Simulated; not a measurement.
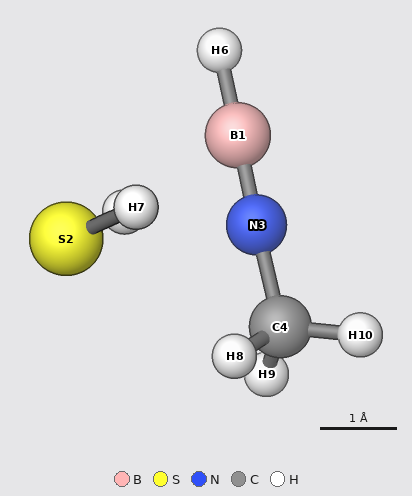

**Figure 1.** The input geometry (ball-and-stick view, seen at a tilt; atoms are numbered from 1 in the order of the input). Bond lengths as drawn: B–H 1.17 Å, B–N 1.23 Å, C–H 1.09 Å, C–N 1.40 Å and H–S 1.34 to 1.35 Å.

Single-point calculation of CH6BNS

The run: single-point calculation of CH6BNS. Method and program: RKS PBE0-D4/def2-TZVPP.

The geometry is the product side of a reaction. The reaction was set up to form S2–H5 and to break B1–S2 and N3–H5 (atoms counted from 1 in the order of the input); sticks are drawn by distance alone. The geometry comes from this level: PBE0-D4/def2-TZVP.

## Log
```
Functional definition: PBE0
  name "PBE0"
  cite "Adamo & Barone, J. Chem. Phys. 110, 6158 (1999) doi:10.1063/1.478522"
  cite "Perdew, Burke & Ernzerhof, Phys. Rev. Lett. 77, 3865 (1996) doi:10.1103/PhysRevLett.77.3865"
  parent pbe
  parameter a = 0.25
  parameter kappa = 0.804
  parameter beta = 0.06672455060314922
  exchange = (1 - a)*pbe_x(kappa = kappa, mu = beta*pi^2/3) + a*exact_x
  correlation = pbe_c(beta = beta)
1173 factors; their error is unknown
mean field evaluation 1: about -14122.0053 eV, gradient 6.2e1 eV
mean field evaluation 2: about -14099.7756 eV, gradient 1.1e2 eV
mean field evaluation 4: about -14129.9610 eV, gradient 4.3e0 eV
mean field evaluation 8: about -14130.0050 eV, gradient 3.8e-1 eV
mean field evaluation 16: about -14130.0051 eV, gradient 2.1e-5 eV
mean field -14130.00512525 eV, -519.2681106914 hartree, gradient 2.1e-5 eV, S^2 0.000000; 0 other end points of the search recorded, 0 dependent functions left out
reference -14130.00515954 eV, -519.2681119517 hartree; 20, 20 occupied and 199, 199 virtual orbitals, 1173 factors
Total energy: -14130.13911986 eV, -519.2730349025 hartree
```

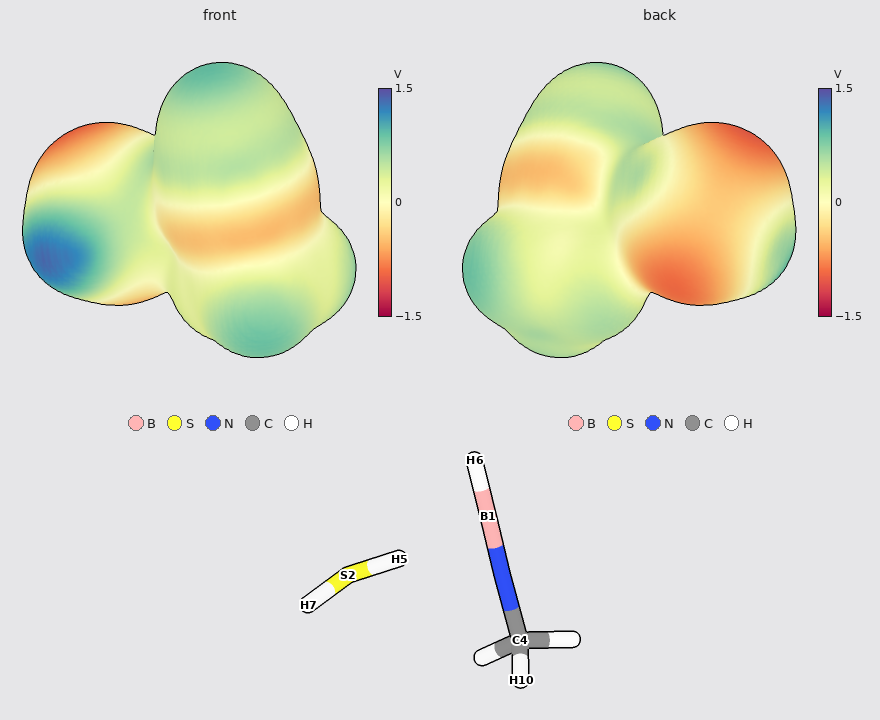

**Figure 2.** The molecular electrostatic potential painted on the density surface at 0.002 e/bohr³, seen at a tilt and from behind; red is negative and blue positive. The bare structure is drawn below in the same view. A positive charge is drawn to the negative regions and a negative charge to the positive ones.

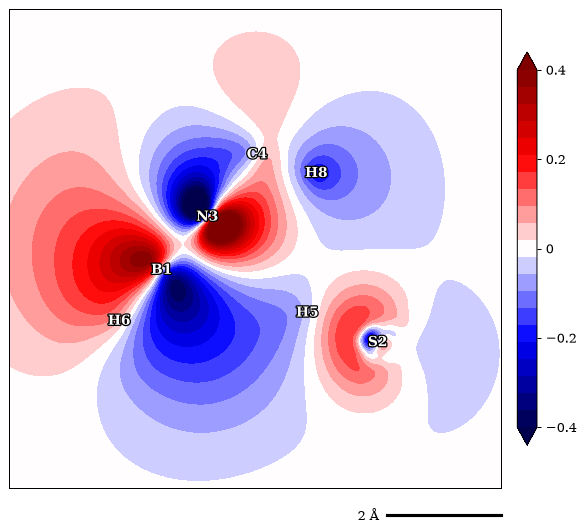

**Figure 3.** The LUMO on the plane of atoms N3, C4 and H8 (values in Å⁻³ᐟ²; the overall sign is arbitrary). Its weight (Hirshfeld) is mainly on B1 (45 %), N3 (15 %), H6 (10 %) and S2 (10 %). Its energy is 0.43 eV.

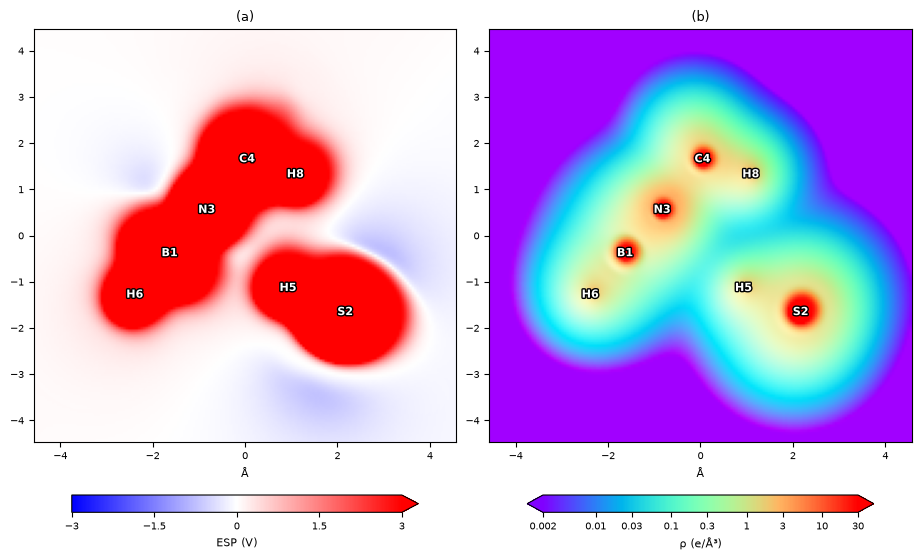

**Figure 4.** (a) molecular electrostatic potential; (b) electron density on the plane of atoms N3, C4 and H8. B1···H5 (2.67 Å): ρ is about 0.12 e/Å³ halfway, with its minimum of 0.07 e/Å³ about 1.7 Å from B (a non-bonded, intermolecular contact). B–N (1.23 Å): ρ at the midpoint is about 2.6 e/Å³. C–N (1.40 Å): ρ is about 2.1 e/Å³ halfway. C–H (1.09 Å): ρ at the midpoint is about 2 e/Å³.

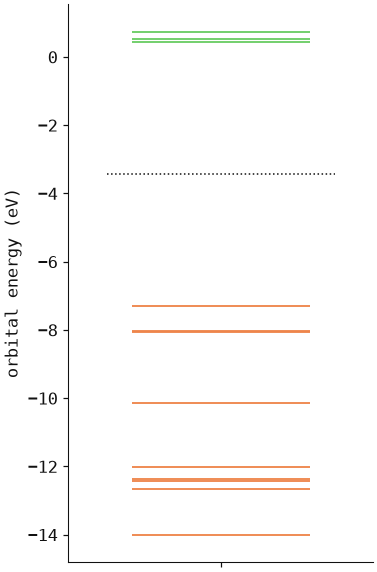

**Figure 5.** Orbital energies near the frontier; the dotted line parts filled from empty levels, and levels within 0.02 eV of each other stand side by side. Highest filled −7.30 eV, lowest empty 0.43 eV, 7.73 eV apart.

This output came from the following input.

## The input
```yaml
crystal:
  periodic: [false, false, false]
  atoms:
    - {symbol: B, position_ang: [-0.617581, -1.596622, 0.736288]}
    - {symbol: S, position_ang: [1.957764, -0.075656, -1.939047]}
    - {symbol: N, position_ang: [-0.758672, -0.377870, 0.595942]}
    - {symbol: C, position_ang: [-0.957865, 1.006284, 0.470742]}
    - {symbol: H, position_ang: [1.028075, -0.500329, -1.062966]}
    - {symbol: H, position_ang: [-0.473214, -2.752557, 0.859918]}
    - {symbol: H, position_ang: [2.862205, 0.119473, -0.967780]}
    - {symbol: H, position_ang: [-0.261447, 1.439460, -0.254302]}
    - {symbol: H, position_ang: [-1.974836, 1.226038, 0.132495]}
    - {symbol: H, position_ang: [-0.804329, 1.511779, 1.428811]}
basis:
  gaussian: {orbitals: def2-TZVPP}
hamiltonian: {xc: pbe0, dispersion: d4}
output: {orbitals: {seedname: orbitals}}
```

Launched with:
```bash
dft run in.yaml --threads 4 --pin off --events-out ev --progress --plain --max-ram 9574MiB
```

## Results in brief

```json
{"quantity": "outcome", "value": "converged"}
{"quantity": "total energy", "value": "−14130.1391 eV"}
{"quantity": "mean-field energy", "value": "−14130.0052 eV"}
{"quantity": "dispersion energy", "value": "−0.1340 eV"}
{"quantity": "SCF solution under orbital rotations", "value": "stable"}
{"quantity": "HOMO", "value": "−7.30 eV"}
{"quantity": "LUMO", "value": "0.43 eV"}
{"quantity": "hardware", "value": "4 threads of Intel Xeon @ 2.50GHz, 180 GiB of memory available, shared host"}
{"quantity": "wall time", "value": "3.5 s (CPU time 11 s)"}
{"quantity": "peak memory", "value": "0.44 GiB"}
```
